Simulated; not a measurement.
# Atoms in BaCu

BaCu in the hexagonal space group P6₃/mmc, with a = 4.488 Å and c = 16.505 Å. This is the relaxed structure, by PBE.

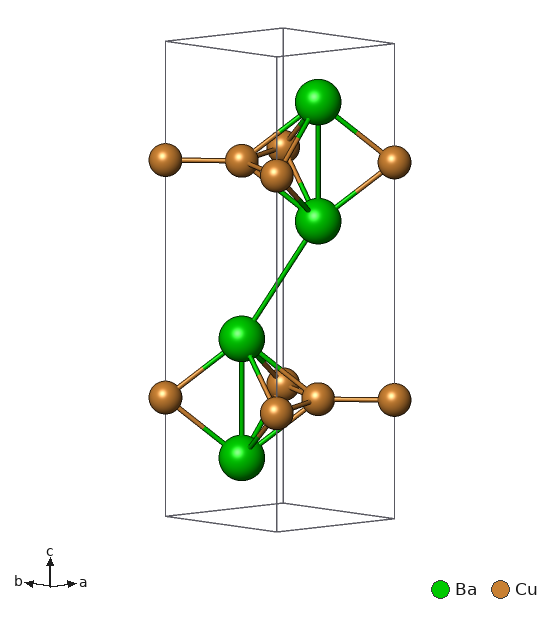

Thin lines mark the conventional cell.

Each Ba has ten Ba and six Cu neighbours, six at 3.31 Å and ten at 4.13–4.87 Å. Each Cu has six Ba and three Cu neighbours, 2.59–3.31 Å away, at the corners of a distorted tricapped trigonal prism.

With 4 formula units in a cell of 287.9 Å³ the density is 4.63 g/cm³. The run says nothing on whether this crystal structure is the stable one.

The run (cell relaxation, PBE, BaCu, 8 atoms, k-mesh 10×10×3, cutoff 420 eV) took 2.3 min on 1 thread of Intel Xeon Platinum 8259CL at 2.50GHz (Skylake/Cascade Lake), shared host.
